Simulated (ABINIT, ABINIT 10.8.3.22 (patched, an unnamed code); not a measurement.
# GaP (F-43m): G0W0 on several meshes in ABINIT

Wanted: mesh dependence and cost of G0W0 for GaP (F-43m).

Calculated with ABINIT 10.8.3.22 (patched build); PBE and many-body steps on it, plane waves.

### Step 1. Starting point

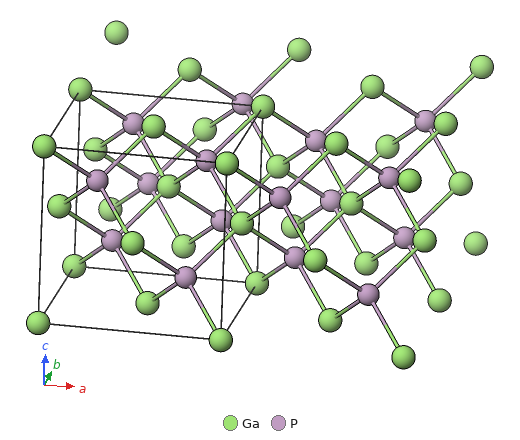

Start, viewed slightly off an axis; gallium green, phosphorus pink. 2×2×1 cells are drawn. This picture shows the conventional cell, with its axes. Bonds to atoms that aren't drawn are left out. Some periodic images of atoms are drawn too.

The cell and positions come from the Crystallography Open Database and are kept as given unless a step says otherwise.

### Step 2. Empty states on the mesh, 4×4×4 mesh, 110 bands

This step: ABINIT 10.8.3.22 (patched build); DFT, PBE, plane waves, norm-conserving pseudopotentials.

The sums over transitions need many empty states on a uniform mesh; this step solves for them.

Input file run.abi:

```
acell 3*1.0 Angstrom
rprim 
  0.000000000000 2.725250000000 2.725250000000
  2.725250000000 0.000000000000 2.725250000000
  2.725250000000 2.725250000000 0.000000000000
ntypat 2
znucl 31 15
natom 2
typat 1 2
xred 
  0.000000000000 0.000000000000 0.000000000000
  0.250000000000 0.250000000000 0.250000000000
pp_dirpath "pseudos"
pseudos "Ga.upf, P.upf"
ecut 36
ngkpt 4 4 4
nshiftk 1
shiftk 0 0 0
kptopt 1
chksymbreak 0
iscf -2
irdden 1
istwfk *1
nband 110
nbdbuf 10
tolwfr 1e-09
nstep 60
prtvol 0
indata_prefix "in"
outdata_prefix "out"
tmpdata_prefix "tmp"
```

Started as:

```sh
> abinit run.abi > log
```

Numbers of over 12 decimals in the logs are rounded to 6 here.

What it wrote:

```text
.Version 10.8.3.22 of ABINIT. v10.8.2 released Aug 2026.

 Symmetries : space group F-4 3 m (#216); Bravais cF (face-center cubic)
[... echo of the input left out ...]
== DATASET  1 ==================================================================
-   mpi_nproc: 1, omp_nthreads: -1 (-1 if OMP is not activated)

--- !DatasetInfo
iteration_state: {dtset: 1, }
dimensions: {natom: 2, nkpt: 8, mband: 110, nsppol: 1, nspinor: 1, nspden: 1, mpw: 2832, }
cutoff_energies: {ecut:  36.0, pawecutdg:  -1.0, }
[...]
3.27669    3.30786    3.36472    3.36472    3.36472    3.40183    3.40183    3.41533
   3.41533    3.41533    3.47421    3.47421    3.47421    3.52335    3.52335    3.52335
   3.57875    3.58036    3.58043    3.58131    3.58963    3.61646
 prteigrs : prtvol=0 or 1, do not print more k-points.

== END DATASET(S) ==============================================================
================================================================================

 -outvars: echo values of variables after computation  --------
            nband         110
             nkpt           8
          spgroup         216
 [... the other variables as echoed above ...]

 Calculation completed.
```

Run time: 65 s. Hardware: 1 MPI rank of Arm Neoverse V1, shared host; peak memory 0.1 GiB.

Numbers from this step:

```
gap                                                           : 1.653 eV
k of the valence top                                          : 0, 0, 0
k of the conduction bottom                                    : 0.5, 0.5, 0
least direct gap                                              : 1.817 eV
k points computed                                             : 8
lowest point of the top converged band, above the valence top : 88.9157 eV
```

On this mesh the gap is 1.653 eV.

The density comes from a self-consistent run that is not shown.

### Step 3. Screening, 4×4×4 mesh, 46 bands, screening to 114.3 eV

The RPA dielectric matrix is built and inverted for each q.

This step: RPA screening on PBE, plane waves, norm-conserving pseudopotentials.

run.abi: that of step 2 with these lines changed.

```diff
@@ -20,10 +20,11 @@
 chksymbreak 0
-iscf -2
-irdden 1
 istwfk *1
-nband 110
-nbdbuf 10
-tolwfr 1e-09
-nstep 60
-prtvol 0
+occopt 1
+irdwfk 1
+optdriver 3
+nband 46
+ecuteps 4.2
+inclvkb 2
+awtr 1
+symchi 1
 indata_prefix "in"
```

Started as:

```sh
> abinit run.abi > log
```

What it wrote:

```text
.Version 10.8.3.22 of ABINIT. v10.8.2 released Aug 2026.

 Symmetries : space group F-4 3 m (#216); Bravais cF (face-center cubic)
[... echo of the input left out ...]
== DATASET  1 ==================================================================
-   mpi_nproc: 1, omp_nthreads: -1 (-1 if OMP is not activated)

--- !DatasetInfo
iteration_state: {dtset: 1, }
dimensions: {natom: 2, nkpt: 8, mband: 46, nsppol: 1, nspinor: 1, nspden: 1, mpw: 2832, }
cutoff_energies: {ecut:  36.0, pawecutdg:  -1.0, }
electrons: {nelect:   1.80000000E+01, charge:   0.00000000E+00, occopt:   1.00000000E+00, tsmear:   1.00000000E-02, }

 SCREENING: Calculation of the susceptibility and dielectric matrices

 Based on a program developped by R.W. Godby, V. Olevano, G. Onida, and L. Reining.
 Incorporated in ABINIT by V. Olevano, G.-M. Rignanese, and M. Torrent.
.Using double precision arithmetic ; gwpc =  8

[... cell and pseudopotentials left out ...]
--------------------------------------------------------------------------------

 ==== K-mesh for the wavefunctions ====
 Number of points in the irreducible wedge :     8
[... list of points left out ...]
 Together with 24 symmetry operations and time-reversal symmetry
 yields    64 points in the full Brillouin Zone.

 ==== Q-mesh for the screening function ====
 Number of points in the irreducible wedge :     8
[... list of points left out ...]
 Together with 24 symmetry operations and time-reversal symmetry
 yields    64 points in the full Brillouin Zone.

 setmesh: FFT mesh size selected  =    25x   25x   25
          total number of points  =        15625

 vcoul_init : cutoff-mode = AUXILIARY_FUNCTION
 q-points for optical limit:   1
     1)      0.000010    0.000020    0.000030

- screening: taking advantage of time-reversal symmetry
- Maximum band index for partially occupied states nbvw = 9
- Remaining bands to be divided among processors   nbcw = 37
- Number of bands treated by each node ~37

 Number of electrons calculated from density =   18.0000; Expected =   18.0000
 average of density, n =  0.065891
 r_s =    1.5359
 omega_plasma =   24.7610 [eV]

 calculating chi0 at frequencies [eV] :
  1    0.000000E+00    0.000000E+00
  2    0.000000E+00    2.476105E+01

--------------------------------------------------------------------------------
  q-point number  1        q = ( 0.000000, 0.000000, 0.000000) [r.l.u.]
--------------------------------------------------------------------------------
[... chi0 elements left out ...]
 For q-point:  0.000010 0.000020 0.000030
  dielectric constant =  17.9799
  dielectric constant without local fields =  19.5542

  Average fulfillment of the sum rule on Im[epsilon] for q-point    1 :     42.67  [%]
[... wings left out ...]
  q-point number  2        q = ( 0.250000, 0.000000, 0.000000) [r.l.u.]
--------------------------------------------------------------------------------
[... chi0 elements left out ...]
  Average fulfillment of the sum rule on Im[epsilon] for q-point    2 :     54.72  [%]

 [... 6 further q-points ...]
```

Run time: 18 s. Hardware: 1 MPI rank; peak memory 0.17 GiB.

This step gave:

| Item | Value |
| --- | --- |
| ε∞ with local fields, on this mesh, along the program's q direction | 17.98 |
| the same without local fields | 19.55 |
| plasma frequency | 24.76 eV |
| plane waves in the screening matrix | 113 |

Local fields lower ε∞ by 8 %. On a Γ-centred mesh this coarse the value itself is usually too large, while a short band sum pulls it down.

### Step 4. 4×4×4

The self-energy is evaluated for the states that the input lists, and the levels follow from it, in one-shot runs by the linearised quasiparticle equation.

This step: G0W0 on PBE, plane waves, norm-conserving pseudopotentials.

run.abi: that of step 3 with these lines changed.

```diff
@@ -23,8 +23,17 @@
 irdwfk 1
-optdriver 3
+optdriver 4
 nband 46
+gwcalctyp 0
+ecutsigx 36
+symsigma 1
+nkptgw 2
+kptgw 
+  0.0000000000 0.0000000000 0.0000000000
+  0.5000000000 0.5000000000 0.0000000000
+bdgw 
+  7 13
+  8 11
 ecuteps 4.2
-inclvkb 2
-awtr 1
-symchi 1
+irdscr 1
+ppmodel 1
 indata_prefix "in"
```

Started as:

```sh
> abinit run.abi > log
```

What it wrote:

```text
.Version 10.8.3.22 of ABINIT. v10.8.2 released Aug 2026.

 Symmetries : space group F-4 3 m (#216); Bravais cF (face-center cubic)
[... echo of the input left out ...]
== DATASET  1 ==================================================================
-   mpi_nproc: 1, omp_nthreads: -1 (-1 if OMP is not activated)

--- !DatasetInfo
iteration_state: {dtset: 1, }
dimensions: {natom: 2, nkpt: 8, mband: 46, nsppol: 1, nspinor: 1, nspden: 1, mpw: 2832, }
cutoff_energies: {ecut:  36.0, pawecutdg:  -1.0, }
electrons: {nelect:   1.80000000E+01, charge:   0.00000000E+00, occopt:   1.00000000E+00, tsmear:   1.00000000E-02, }

 SIGMA: Calculation of the GW corrections

 Based on a program developped by R.W. Godby, V. Olevano, G. Onida, and L. Reining.
 Incorporated in ABINIT by V. Olevano, G.-M. Rignanese, and M. Torrent.
.Using double precision arithmetic ; gwpc =  8

[... cell and pseudopotentials left out ...]
--------------------------------------------------------------------------------

 ==== K-mesh for the wavefunctions ====
 Number of points in the irreducible wedge :     8
[... list of points left out ...]
 Together with 24 symmetry operations and time-reversal symmetry
 yields    64 points in the full Brillouin Zone.

 ==== Q-mesh for screening function ====
 Number of points in the irreducible wedge :     8
[... list of points left out ...]
 Together with 24 symmetry operations and time-reversal symmetry
 yields    64 points in the full Brillouin Zone.

 vcoul_init : cutoff-mode = AUXILIARY_FUNCTION
 q-points for optical limit:   1
     1)      0.000010    0.000020    0.000030
 setmesh: FFT mesh size selected  =    40x   40x   40
          total number of points  =        64000

 Number of electrons calculated from density =   18.0000; Expected =   18.0000
 average of density, n =  0.065891
 r_s =    1.5359
 omega_plasma =   24.7610 [eV]

 === KS Band Gaps ===
  >>>> For spin  1
   Minimum direct gap =   1.8169 [eV], located at k-point      :   0.0000  0.0000  0.0000
   Fundamental gap    =   1.6526 [eV], Top of valence bands at :   0.0000  0.0000  0.0000
                                       Bottom of conduction at :   0.5000  0.5000  0.0000
 SIGMA fundamental parameters:
 PLASMON POLE MODEL  1
 number of plane-waves for SigmaX                 2741
 number of plane-waves for SigmaC and W            113
 number of plane-waves for wavefunctions          2741
 number of bands                                    46
 number of independent spin polarizations            1
 number of spinorial components                      1
 number of k-points in IBZ                           8
 number of q-points in IBZ                           8
 number of symmetry operations                      24
 number of k-points in BZ                           64
 number of q-points in BZ                           64
 number of frequencies for dSigma/dE                 9
 frequency step for dSigma/dE [eV]                0.25
 number of omega for Sigma on real axis              0
 max omega for Sigma on real axis  [eV]           0.00
 zcut for avoiding poles [eV]                     0.10

 EPSILON^-1 parameters (SCR file):
 dimension of the eps^-1 matrix on file            113
 dimension of the eps^-1 matrix used               113
 number of plane-waves for wavefunctions          2741
 number of bands                                    46
 number of q-points in IBZ                           8
 number of frequencies                               2
 number of real frequencies                          1
 number of imag frequencies                          1

 matrix elements of self-energy operator (all in [eV])

 Perturbative Calculation

--- !SelfEnergy_ee
iteration_state: {dtset: 1, }
kpoint     : [   0.000,    0.000,    0.000, ]
spin       : 1
KS_gap     :    1.817
QP_gap     :    2.366
Delta_QP_KS:    0.549
data: !SigmaeeData |
     Band     E0 <VxcDFT>   SigX SigC(E0)      Z dSigC/dE  Sig(E)    E-E0       E
        7   4.357 -12.838 -14.651   1.597   0.783  -0.278 -13.007  -0.169   4.188
        8   4.357 -12.838 -14.651   1.597   0.783  -0.278 -13.007  -0.169   4.188
        9   4.357 -12.838 -14.651   1.597   0.783  -0.278 -13.007  -0.169   4.188
       10   6.174 -12.306  -7.906  -3.918   0.788  -0.269 -11.925   0.380   6.554
       11   8.244 -10.862  -6.778  -3.807   0.794  -0.260 -10.642   0.220   8.464
       12   8.244 -10.862  -6.778  -3.807   0.794  -0.260 -10.642   0.220   8.464
       13   8.244 -10.862  -6.778  -3.807   0.794  -0.260 -10.642   0.220   8.464

--- !SelfEnergy_ee
iteration_state: {dtset: 1, }
kpoint     : [   0.500,    0.500,    0.000, ]
spin       : 1
KS_gap     :    4.335
QP_gap     :    5.093
Delta_QP_KS:    0.758
data: !SigmaeeData |
     Band     E0 <VxcDFT>   SigX SigC(E0)      Z dSigC/dE  Sig(E)    E-E0       E
        8   1.674 -11.507 -14.675   2.436   0.772  -0.295 -12.072  -0.565   1.109
        9   1.674 -11.507 -14.675   2.436   0.772  -0.295 -12.072  -0.565   1.109
       10   6.010  -9.355  -5.501  -3.615   0.807  -0.239  -9.162   0.193   6.203
       11   6.179 -10.511  -6.390  -3.667   0.800  -0.250 -10.147   0.363   6.543

== END DATASET(S) ==============================================================
================================================================================

 -outvars: echo values of variables after computation  --------
           etotal      0.0000000000E+00
            nband          46
             nkpt           8
          spgroup         216
 [... the other variables as echoed above ...]

 Calculation completed.
```

Wall time 6.8 s (1 MPI rank); peak memory 0.18 GiB.

Numbers from this step:

```
G0W0 gap on the points computed              : 2.015 eV
starting gap on the mesh                     : 1.653 eV
k of the valence top                         : 0, 0, 0
k of the conduction bottom                   : 0.5, 0.5, 0
Z at the valence top                         : 0.783
Z at the conduction bottom                   : 0.807
least direct G0W0 gap on the computed points : 2.366 eV
```

The gap on the mesh goes from 1.65 eV to 2.02 eV, a correction of +0.36 eV.

### Step 5. Empty states on the mesh, 6×6×6 mesh, 50 bands

This step: DFT, PBE, plane waves, norm-conserving pseudopotentials.

run.abi: that of step 4 with these lines changed.

```diff
@@ -15,3 +15,3 @@
 ecut 36
-ngkpt 4 4 4
+ngkpt 6 6 6
 nshiftk 1
@@ -20,20 +20,10 @@
 chksymbreak 0
+iscf -2
+irdden 1
 istwfk *1
-occopt 1
-irdwfk 1
-optdriver 4
-nband 46
-gwcalctyp 0
-ecutsigx 36
-symsigma 1
-nkptgw 2
-kptgw 
-  0.0000000000 0.0000000000 0.0000000000
-  0.5000000000 0.5000000000 0.0000000000
-bdgw 
-  7 13
-  8 11
-ecuteps 4.2
-irdscr 1
-ppmodel 1
+nband 50
+nbdbuf 4
+tolwfr 1e-09
+nstep 60
+prtvol 0
 indata_prefix "in"
```

Started as:

```sh
> abinit run.abi > log
```

What it wrote:

```text
.Version 10.8.3.22 of ABINIT. v10.8.2 released Aug 2026.

 Symmetries : space group F-4 3 m (#216); Bravais cF (face-center cubic)
[... echo of the input left out ...]
== DATASET  1 ==================================================================
-   mpi_nproc: 1, omp_nthreads: -1 (-1 if OMP is not activated)

--- !DatasetInfo
iteration_state: {dtset: 1, }
dimensions: {natom: 2, nkpt: 16, mband: 50, nsppol: 1, nspinor: 1, nspden: 1, mpw: 2838, }
cutoff_energies: {ecut:  36.0, pawecutdg:  -1.0, }
[...]
1.59224    1.59224    1.62637    1.62637    1.62637    1.73208    1.73208    1.73208
   1.78756    1.80857    1.80857    1.80857    1.82721    1.82721    1.82721    1.85157
   1.85158    1.85161
 prteigrs : prtvol=0 or 1, do not print more k-points.

== END DATASET(S) ==============================================================
================================================================================

 -outvars: echo values of variables after computation  --------
            nband          50
             nkpt          16
          spgroup         216
 [... the other variables as echoed above ...]

 Calculation completed.
```

Elapsed: 47 s, on 1 MPI rank; peak memory 0.09 GiB.

This step gave:

```
gap                                                           : 1.653 eV
k of the valence top                                          : 0, 0, 0
k of the conduction bottom                                    : 0.5, 0.5, 0
least direct gap                                              : 1.817 eV
k points computed                                             : 16
lowest point of the top converged band, above the valence top : 44.50 eV
```

On this mesh the gap is 1.653 eV.

### Step 6. Screening, 6×6×6 mesh, 46 bands, screening to 114.3 eV

This step: RPA screening on PBE, plane waves, norm-conserving pseudopotentials.

run.abi: that of step 5 with these lines changed.

```diff
@@ -20,10 +20,11 @@
 chksymbreak 0
-iscf -2
-irdden 1
 istwfk *1
-nband 50
-nbdbuf 4
-tolwfr 1e-09
-nstep 60
-prtvol 0
+occopt 1
+irdwfk 1
+optdriver 3
+nband 46
+ecuteps 4.2
+inclvkb 2
+awtr 1
+symchi 1
 indata_prefix "in"
```

Started as:

```sh
> abinit run.abi > log
```

What it wrote:

```text
.Version 10.8.3.22 of ABINIT. v10.8.2 released Aug 2026.

 Symmetries : space group F-4 3 m (#216); Bravais cF (face-center cubic)
[... echo of the input left out ...]
== DATASET  1 ==================================================================
-   mpi_nproc: 1, omp_nthreads: -1 (-1 if OMP is not activated)

--- !DatasetInfo
iteration_state: {dtset: 1, }
dimensions: {natom: 2, nkpt: 16, mband: 46, nsppol: 1, nspinor: 1, nspden: 1, mpw: 2838, }
cutoff_energies: {ecut:  36.0, pawecutdg:  -1.0, }
electrons: {nelect:   1.80000000E+01, charge:   0.00000000E+00, occopt:   1.00000000E+00, tsmear:   1.00000000E-02, }

 SCREENING: Calculation of the susceptibility and dielectric matrices

 Based on a program developped by R.W. Godby, V. Olevano, G. Onida, and L. Reining.
 Incorporated in ABINIT by V. Olevano, G.-M. Rignanese, and M. Torrent.
.Using double precision arithmetic ; gwpc =  8

[... cell and pseudopotentials left out ...]
--------------------------------------------------------------------------------

 ==== K-mesh for the wavefunctions ====
 Number of points in the irreducible wedge :    16
[... list of points left out ...]
 Together with 24 symmetry operations and time-reversal symmetry
 yields   216 points in the full Brillouin Zone.

 ==== Q-mesh for the screening function ====
 Number of points in the irreducible wedge :    16
[... list of points left out ...]
 Together with 24 symmetry operations and time-reversal symmetry
 yields   216 points in the full Brillouin Zone.

 setmesh: FFT mesh size selected  =    25x   25x   25
          total number of points  =        15625

 vcoul_init : cutoff-mode = AUXILIARY_FUNCTION
 q-points for optical limit:   1
     1)      0.000010    0.000020    0.000030

- screening: taking advantage of time-reversal symmetry
- Maximum band index for partially occupied states nbvw = 9
- Remaining bands to be divided among processors   nbcw = 37
- Number of bands treated by each node ~37

 Number of electrons calculated from density =   18.0000; Expected =   18.0000
 average of density, n =  0.065891
 r_s =    1.5359
 omega_plasma =   24.7610 [eV]

 calculating chi0 at frequencies [eV] :
  1    0.000000E+00    0.000000E+00
  2    0.000000E+00    2.476105E+01

--------------------------------------------------------------------------------
  q-point number  1        q = ( 0.000000, 0.000000, 0.000000) [r.l.u.]
--------------------------------------------------------------------------------
[... chi0 elements left out ...]
 For q-point:  0.000010 0.000020 0.000030
  dielectric constant =  12.1812
  dielectric constant without local fields =  13.3906

  Average fulfillment of the sum rule on Im[epsilon] for q-point    1 :     42.80  [%]
[... wings left out ...]
  q-point number  2        q = ( 0.166667, 0.000000, 0.000000) [r.l.u.]
--------------------------------------------------------------------------------
[... chi0 elements left out ...]
  Average fulfillment of the sum rule on Im[epsilon] for q-point    2 :     57.85  [%]

 [... 14 further q-points ...]
```

The job ended after 1.8 min (1 MPI rank; peak memory 0.28 GiB).

Numbers from this step:

| Quantity | Value |
| --- | --- |
| ε∞ with local fields, on this mesh, along the program's q direction | 12.18 |
| the same without local fields | 13.39 |
| plasma frequency | 24.76 eV |
| plane waves in the screening matrix | 113 |

(Continued in part 2 of 2.)

[Paths, hosts, dates, memory and timing lines, banners, echoed tables and standing remarks are left out of the program output.]

[Logs are printed without paths, hosts, clocks, repeated set-up lines and the standing remarks that a program may print on its own settings, such as how far it seeks lower states.]

[Runs of the session that timed out or met a known fault of the program may be left out.]

[Hosts, paths, dates, database ids (printed as entryN), source tags and the programs' standing remarks are cut or masked in the printed files.]

[G0W0 gaps are taken among the corrected bands and points alone; a level outside them can change the order at an edge.]

[Where the unnamed code stands beside ABINIT at settings called matched, ABINIT's density can come from a denser mesh and the files from another edition; pairs whose starting gaps differed by over 0.03 eV were left out, so agreement reads better than it is.]
